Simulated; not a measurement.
# Mn3Si: the cost of one run

Computed with an electronic-structure code (DFT LDA, scalar-relativistic, plane waves, PAW, unless a step's input says otherwise).

## (1) Starting point

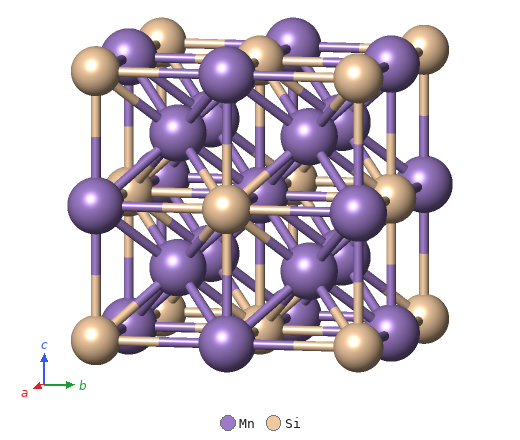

Start, viewed slightly off an axis; manganese light purple, silicon light orange. Atoms on the faces are drawn again on the opposite ones. The cell drawn here is the conventional one.

As a file:

```
CELL_PARAMETERS angstrom
0.00000 2.74716 2.74716
2.74716 0.00000 2.74716
2.74716 2.74716 0.00000
ATOMIC_POSITIONS crystal
Mn 0.50000 0.50000 0.50000
Mn 0.25000 0.25000 0.25000
Mn 0.75000 0.75000 0.75000
Si 0.00000 0.00000 0.00000
```

An earlier run at LDA left this cell at 10.366 Å³/atom and 0.00 GPa (12×12×12 mesh).

## (2) Ferrimagnetic, in the cell as typed

Input file input.yaml:

```yaml
crystal:
  lattice:
    - [0.0, 2.7471621971, 2.7471621971]
    - [2.7471621971, 0.0, 2.7471621971]
    - [2.7471621971, 2.7471621971, 0.0]
  atoms:
    - { symbol: Mn, position: [0.5, 0.5, 0.5], spin: 3.5 }
    - { symbol: Mn, position: [0.25, 0.25, 0.25], spin: -3.5 }
    - { symbol: Mn, position: [0.75, 0.75, 0.75], spin: -3.5 }
    - { symbol: Si, position: [0.0, 0.0, 0.0] }
basis:
  ecutwfc: 420
  ecutrho_ratio: 4
kpoints:
  mp_grid: { grid: [12, 12, 12] }
hamiltonian:
  xc: lda
scf:
  occupations: { method: gaussian, width: 0.05 }
  lower_state_search: "off"
output:
  forces: true
  stress: true
  eigenvalues: true
  populations: true
magnetization:
  spin_polarized: true
```

Started as:

```console
$ dft run input.yaml --threads 2 --pin off --max-ram 5120MiB --backend cpu --events-out ev --progress --plain --runs-dir out
```

**Question.** How long does this run take on 2 threads of Arm Neoverse V2, shared host, and how much memory does it need?

About 9.4 s, with a peak of 0.44 GiB.
